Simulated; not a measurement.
## KBr (Fm-3m):V_Br-H2, thermodynamic levels from a 54-atom cell

Charge states of V_Br-H2 in KBr (Fm-3m), set against the band edges. Model: a cell of 54 host atoms with 1 Br taken out and 2 H put in.

Calculated with an electronic-structure code; place-levels on PBEsol runs: charge-transition levels and formation energies with image-charge correction and potential alignment at the atomic sites; PAW set soft_1.

## (1) The structure

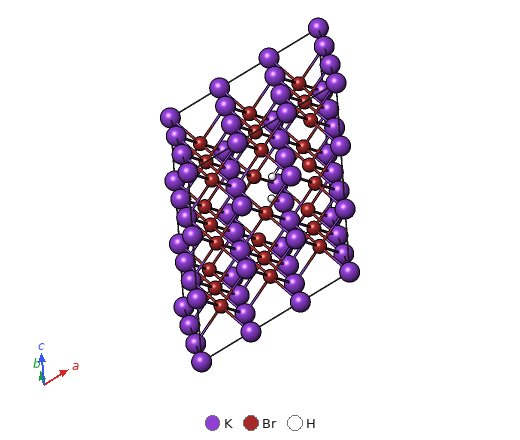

The starting structure, seen slightly off an axis (potassium purple, bromine red, hydrogen white). Bonds to atoms that aren't drawn are left out. Some periodic images of atoms are drawn too.

The cell holds 55 atoms: 27 K, 26 Br and 2 H. Cell: a = 13.895 Å, b = 13.895 Å, c = 13.895 Å, α = 60.0°, β = 60.0°, γ = 60.0°. It derives from KBr (space group Fm-3m). Nearest the centre at fractional (0.500, 0.500, 0.500): H55 at 1.59 Å, H54 at 1.59 Å, K46 at 3.27 Å, K34 at 3.27 Å, K50 at 3.27 Å, K28 at 3.27 Å, K44 at 3.27 Å, K32 at 3.27 Å.

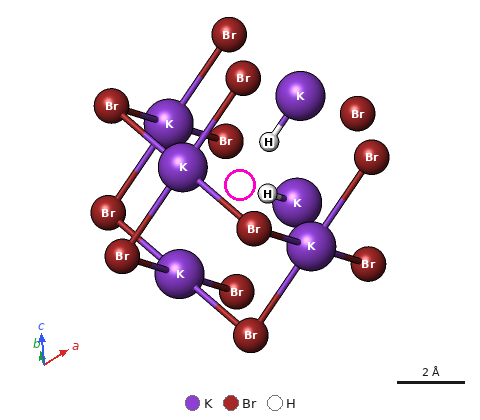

The atoms within 5 Å of the centre. A ring marks the centre wherever it is empty. Bonds to atoms that aren't drawn are left out.

Screening for the image-charge correction: ε∞ = 2.62, ε0 = 5.31, from a response run on this crystal (DFPT, PBEsol) at that run's own cell.

The cell's shortest repeat is 13.9 Å.

## (2) Charge states

A transition level is the Fermi level at which two charge states cost the same, so each charge needs its own total energy, at its own relaxed structure.

Random displacements of about 0.05 Å break the site symmetry at the start, so that the relaxation can reach a distorted minimum if there is one. Forces are taken at one point at (¼, ¼, ¼). The cell holds 1 electron more than the neutral one, with a uniform background that keeps it neutral on the whole.

The sampling was tested on the host first: at the k-points planned (1x1x1 shifted 0.25 0.25 0.25) its energy lies 0.002 eV an atom from the dense-mesh value, under the bound of 0.02 eV set for this test; that bounds the host's error, not the defect's.

One state's input; the others differ in charge, spin, start and seed, and in occupations where the table says so.

File qm1.relax_smeared/input.yaml:

```yaml
crystal:
  lattice:
    - [0.0, 9.82489774, 9.82489774]
    - [9.82489774, 0.0, 9.82489774]
    - [9.82489774, 9.82489774, 0.0]
  atoms:
    - { symbol: K, position: [0.0, 0.0, 0.0] }
    - { symbol: Br, position: [0.16666667, 0.16666667, 0.16666667] }
[... 7 atom lines left out ...]
    - { symbol: Br, position: [0.16666667, 0.5, 0.5] }
[... 1 atom line left out ...]
    - { symbol: Br, position: [0.16666667, 0.5, 0.83333333] }
[... 3 atom lines left out ...]
    - { symbol: Br, position: [0.16666667, 0.83333333, 0.5] }
[... 5 atom lines left out ...]
    - { symbol: Br, position: [0.5, 0.16666667, 0.5] }
[... 1 atom line left out ...]
    - { symbol: Br, position: [0.5, 0.16666667, 0.83333333] }
[... 1 atom line left out ...]
    - { symbol: Br, position: [0.5, 0.5, 0.16666667] }
[... 1 atom line left out ...]
    - { symbol: K, position: [0.33333333, 0.33333333, 0.66666667] }
    - { symbol: Br, position: [0.5, 0.5, 0.83333333] }
[... 1 atom line left out ...]
    - { symbol: Br, position: [0.5, 0.83333333, 0.16666667] }
    - { symbol: K, position: [0.33333333, 0.66666667, 0.33333333] }
    - { symbol: Br, position: [0.5, 0.83333333, 0.5] }
    - { symbol: K, position: [0.33333333, 0.66666667, 0.66666667] }
[... 4 atom lines left out ...]
    - { symbol: Br, position: [0.83333333, 0.16666667, 0.5] }
[... 3 atom lines left out ...]
    - { symbol: Br, position: [0.83333333, 0.5, 0.16666667] }
    - { symbol: K, position: [0.66666667, 0.33333333, 0.33333333] }
    - { symbol: Br, position: [0.83333333, 0.5, 0.5] }
    - { symbol: K, position: [0.66666667, 0.33333333, 0.66666667] }
[... 3 atom lines left out ...]
    - { symbol: K, position: [0.66666667, 0.66666667, 0.33333333] }
[... 3 atom lines left out ...]
    - { symbol: H, position: [0.580666, 0.419334, 0.580666] }
    - { symbol: H, position: [0.580666, 0.580666, 0.419334] }
  host:
    repeats: [3, 3, 3]
    atoms:
      - { symbol: K, position: [0.0, 0.0, 0.0] }
      - { symbol: Br, position: [0.5, 0.5, 0.5] }
total_charge: -1
basis:
  ecutwfc: 420
  xc_grid: 2
hamiltonian:
  xc: pbesol
  pseudopotentials: { kind: paw, paw: { folder: soft_1 }, xc_functional: pbe }
kpoints:
  mp_grid: { grid: [1, 1, 1], shift: [0.25, 0.25, 0.25] }
scf:
  occupations: { method: fermi_dirac, width: 0.01 }
  max_iter: 60
output:
  forces: true
  charged_corrections:
    epsilon: 2.62
    static_epsilon: 5.31
    defect_position: [0.5, 0.5, 0.5]
relax:
  f_tol: 0.02
  max_steps: 80
  random_displacement: { amplitude: 0.05, seed: 2494 }
checkpoint:
  write: "../qm1.relax_smeared.run"
  compress: false
  write_wavefunctions: true
  write_every: 100000
```

Started as:

```console
$ dft run input.yaml --threads 4 --pin off --max-ram 15073MiB --backend cpu --events-out ev --progress --plain --runs-dir out
```

Defect states can disperse in a cell of this size, so the energy is taken again at a 2×2×2 shifted mesh, on the relaxed structure.

The run of this state that the levels use, under PBEsol:

File qm1.point/input.yaml:

```yaml
crystal:
  checkpoint: "../qm1.relax_smeared.run"
  host: checkpoint
total_charge: -1
basis:
  ecutwfc: 420
  xc_grid: 2
hamiltonian:
  xc: pbesol
  pseudopotentials: { kind: paw, paw: { folder: soft_1 }, xc_functional: pbe }
kpoints:
  mp_grid: { grid: [2, 2, 2], shift: [0.5, 0.5, 0.5] }
scf:
  occupations: { method: fermi_dirac, width: 0.01 }
  max_iter: 60
output:
  forces: true
  eigenvalues: true
  charged_corrections:
    epsilon: 2.62
    static_epsilon: 5.31
    defect_position: [0.5, 0.5, 0.5]
  eigenstates: { localisation: true }
  populations: true
  band_densities: [{ bands: [v1, v1] }, { bands: [c1, c1] }]
  write_density: true
  write_potential: true
  volumetric_format: npy
checkpoint:
  read: "../qm1.relax_smeared.run"
  write: "../qm1.point.run"
  compress: false
  write_wavefunctions: false
  write_every: 100000
```

Relaxations under PBEsol at one point at (¼, ¼, ¼); times on 4 threads of Arm Neoverse V1, shared host:

```
charge  moment (μB)  occupations        outcome  steps  largest displacement against the far atoms (Å)     time
    −1            0        fixed  not converged      -                                               -     75 s
    −1            0  fermi-dirac      converged     10                                            1.16  3.2 min
    −1            2        fixed      converged     13                                            1.32  7.7 min
     0            1        fixed      converged     23                                            1.91   14 min
    +1            0        fixed      converged     15                                            1.28  3.9 min
    +1            2        fixed      converged     18                                            2.00   12 min
```

Single points under PBEsol at a 2×2×2 shifted mesh; times on 4 threads of Arm Neoverse V1, shared host:

```
charge  moment (μB)  occupations    outcome     time
    −1            0  fermi-dirac  converged  2.6 min
    −1            2  fermi-dirac  converged  6.2 min
     0            1  fermi-dirac  converged  5.7 min
    +1            0  fermi-dirac  converged  2.7 min
    +1            2  fermi-dirac  converged  5.9 min
```

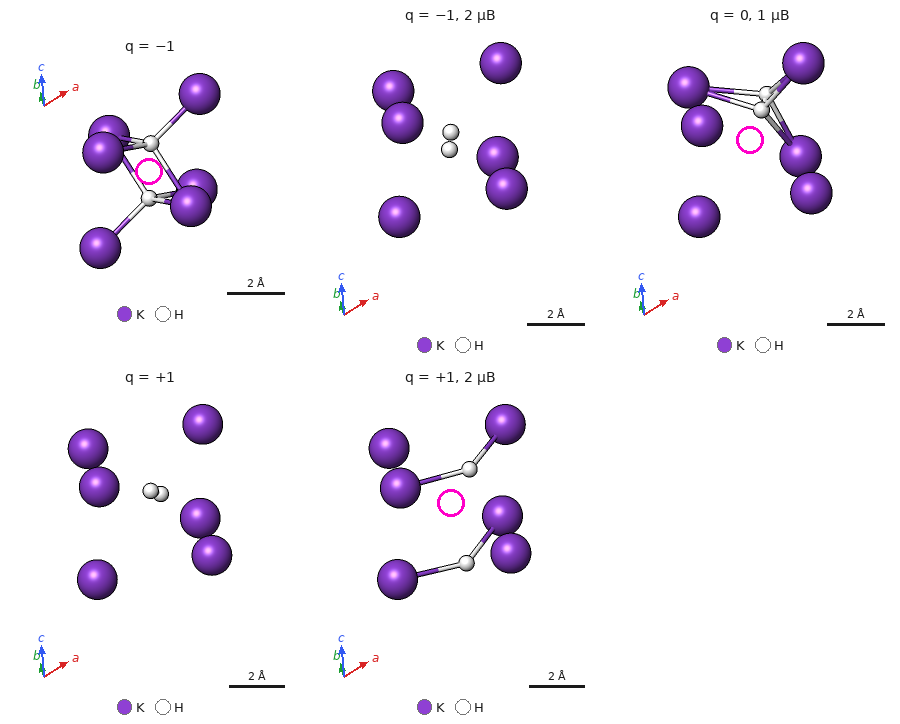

The structures near the centre after relaxation with PBEsol, by charge. A ring marks the centre wherever it is empty. Bonds to atoms that aren't drawn are left out.

Distances (Å) from the ideal centre to the nearest atoms after relaxation with PBEsol:

```
charge  moment (μB)      1.      2.      3.      4.      5.      6.
    −1            0  H 1.42  H 1.42  K 2.24  K 2.25  K 3.33  K 3.33
    −1            2  H 0.41  H 0.50  K 3.08  K 3.10  K 3.29  K 3.31
     0            1  H 1.50  H 2.29  K 3.30  K 3.31  K 3.31  K 3.34
    +1            0  H 0.57  H 0.60  K 3.48  K 3.49  K 3.49  K 3.51
    +1            2  H 2.65  H 2.65  K 3.30  K 3.46  K 3.46  K 3.53
```

## (3) Placing the levels, PBEsol

A charged cell interacts with its images and the background, and its potential has another zero than the host's. place-levels removes the first by a point-charge model, screened by the static dielectric constant since the ions have relaxed around the charge, and the second by comparing potentials at atoms far from the defect.

The host is a run of the defect-free crystal in the same cutoffs, grids and k-points, so that basis and sampling errors cancel in part in the differences. The host is run in a cell of 2 atoms on a matching mesh. Its band edges are searched through the zone by a band path, so the gap is smaller than, or equal to, that on the mesh. Chemical potentials are energies per atom of Br (solid Br2 (Cmce)) and H (H2 molecule), run with the same functional and cutoff.

File levels.point.yaml:

```yaml
host:
  run: host.point.run
states: [qm1.point.run, qm1_M2.point.run, q0_M1.point.run, qp1.point.run, qp1_M2.point.run]
geometry_from:
  qm1.point.run: qm1.relax_smeared.run
  qm1_M2.point.run: qm1_M2.relax.run
  q0_M1.point.run: q0_M1.relax.run
  qp1.point.run: qp1.relax.run
  qp1_M2.point.run: qp1_M2.relax.run
chemical_potentials:
  Br:
    energy: -2736.484622
    dataset: "<sha256 of the dataset>"
  H:
    energy: -15.609228
    dataset: "<sha256 of the dataset>"
epsilon: 2.62
static_epsilon: 5.31
vertical:
  - { from: qm1.point.run, to: qm1.point_neutral.run }
  - { from: qm1_M2.point.run, to: qm1_M2.point_neutral.run }
  - { from: qp1.point.run, to: qp1.point_neutral.run }
  - { from: qp1_M2.point.run, to: qp1_M2.point_neutral.run }
```

Started as:

```console
$ dft place-levels levels.point.yaml -- --threads 4 --pin off --max-ram 15073MiB
```

Numbers of over 12 decimals in the logs are rounded to 6 here.

Log:

```text
[... repeated set-up lines and file paths are left out, and long positions are rounded to six places ...]
(+1/0) 3.804 eV above the valence edge, 0.534 eV under the conduction edge
(0/-1) 4.014 eV above the valence edge, 0.324 eV under the conduction edge
formation energy of charge +1: +0.211 eV with the Fermi level at the valence edge
formation energy of charge 0: +4.015 eV with the Fermi level at the valence edge
formation energy of charge -1: +8.029 eV with the Fermi level at the valence edge
vertical -1 to 0: no energy, since no alignment is typed
  the change from vertical[0].from (qm1.point.run) to vertical[0].to (qm1.point_neutral.run): by its potential at epsilon 2.62 it stands at 0.503 0.499 0.500, with an rms radius of about 2.3 Å (0.0 1.6 1.6 Å across the planes of the cell's vectors); [...]
vertical -1 to 0: no energy, since no alignment is typed
  the change from vertical[1].from (qm1_M2.point.run) to vertical[1].to (qm1_M2.point_neutral.run): by its potential at epsilon 2.62 it stands at 0.036 0.520 0.488, with an rms radius of about 7.8 Å (5.4 4.0 4.1 Å across the planes of the cell's vectors); [...]
vertical +1 to 0: no energy, since no alignment is typed
  the change from vertical[2].from (qp1.point.run) to vertical[2].to (qp1.point_neutral.run): by its potential at epsilon 2.62 it stands at 0.512 0.513 0.493, with an rms radius of about 5.0 Å (2.8 2.9 2.9 Å across the planes of the cell's vectors); [...]
vertical +1 to 0: no energy, since no alignment is typed
  the change from vertical[3].from (qp1_M2.point.run) to vertical[3].to (qp1_M2.point_neutral.run): by its potential at epsilon 2.62 it stands at 0.531 0.407 0.409, with an rms radius of about 3.7 Å (0.3 2.6 2.6 Å across the planes of the cell's vectors); [...]
  edges by pbesol, gap 4.338 eV; the host is sampled to repeats of 27.79 Å
  the defect's cells are sampled to repeats of 27.79 Å, like sampling
  charge +1: -112207.6017 eV with its correction of +0.197 eV, at epsilon 5.31, aligned at sites: -0.1189 eV, mean over 21 atomic sites at or beyond 6.95 Å from the defect at [0.5000, 0.5000, 0.5000], with +0.000000 for the charge's moments and without [...]
  charge 0: +0.000 eV for its dipole among its images, +0.000 omitted
  charge -1: -112197.4962 eV with its correction of +0.408 eV, at epsilon 5.31, aligned at sites: -0.0913 eV, mean over 21 atomic sites at or beyond 6.95 Å from the defect at [0.5000, 0.5000, 0.5000], with +0.000000 for the charge's moments and without [...]
  charge +1: states[4] (qp1_M2.point.run) stands 4.206 eV higher, with a moment of 2.00 μB against 0.00
  charge -1: states[1] (qm1_M2.point.run) stands 1.387 eV higher, with a moment of 2.00 μB against 0.00
  of states[3] (qp1.point.run): it parts from the run at its places by a charge that spreads by about 2.9 Å along one vector (2 Å or more is wide), by its potential at epsilon 2.62, taken for that of held ions (one typed too small widens it), where the cell [...]
  of states[2] (q0_M1.point.run): its alignment with the host at atomic sites is doubtful: the cell is too small to show whether the defect's potential has decayed: take a larger one
  of states[0] (qm1.point.run): its alignment with the host at atomic sites is doubtful: the cell is too small to show whether the defect's potential has decayed: take a larger one
  of states[4] (qp1_M2.point.run): it parts from the run at its places by a charge that spreads by about 2.6 Å along one vector (2 Å or more is wide), by its potential at epsilon 2.62, taken for that of held ions (one typed too small widens it), where the [...]
  of states[1] (qm1_M2.point.run): it parts from the run at its places by a charge that spreads by about 5.4 Å along one vector (2 Å or more is wide), by its potential at epsilon 2.62, taken for that of held ions (one typed too small widens it), where the [...]
  of vertical[1].from (qm1_M2.point.run): its moments are held at its close (magnetization.spin_locking), by a field of 0.199 eV a Bohr magneton, and its energy and levels are of the state that this holds: a run that lets them go can end lower; [...]
  of vertical[2].from (qp1.point.run): it parts from the run at its places by a charge that spreads by about 2.9 Å along one vector (2 Å or more is wide), by its potential at epsilon 2.62, taken for that of held ions (one typed too small widens it), where the [...]
  of vertical[2].to (qp1.point_neutral.run): its moments are held at its close (magnetization.spin_locking), by a field of 0.146 eV a Bohr magneton, and its energy and levels are of the state that this holds: a run that lets them go can end lower
  of vertical[3].from (qp1_M2.point.run): stability_check_not_made; [...]
  vertical[3].to (qp1_M2.point_neutral.run): levels filled in part (TS 0.001 eV): its energy is of no whole electron's
  of vertical[3].to (qp1_M2.point_neutral.run): it set out from the moments of a save, which an earlier run chose (saved_moments_taken)
```

Wall time 0.58 s (4 threads of Arm Neoverse V1, shared host).

Under PBEsol the gap is 4.34 eV, (+1/0) 3.80, (0/−1) 4.01 eV.

(Continued in part 2 of 2.)

[Logs are printed without paths, hosts, clocks, repeated set-up lines and the standing remarks that a program may print on its own settings, such as how far it seeks lower states.]

[Hosts, paths, dates, database ids (printed as entryN), source tags and the programs' standing remarks are cut or masked in the printed files.]

[Where a table of states has a column of steps, it counts the stored structures, which are thinned; the runs took as many ionic steps or more.]

[A defect's name tells the site on which it was built; relaxed atoms can leave that site.]

[For some hosts the program warned that the k-mesh of the response run may be too coarse for force constants and the static dielectric constant; such warnings are not shown here.]
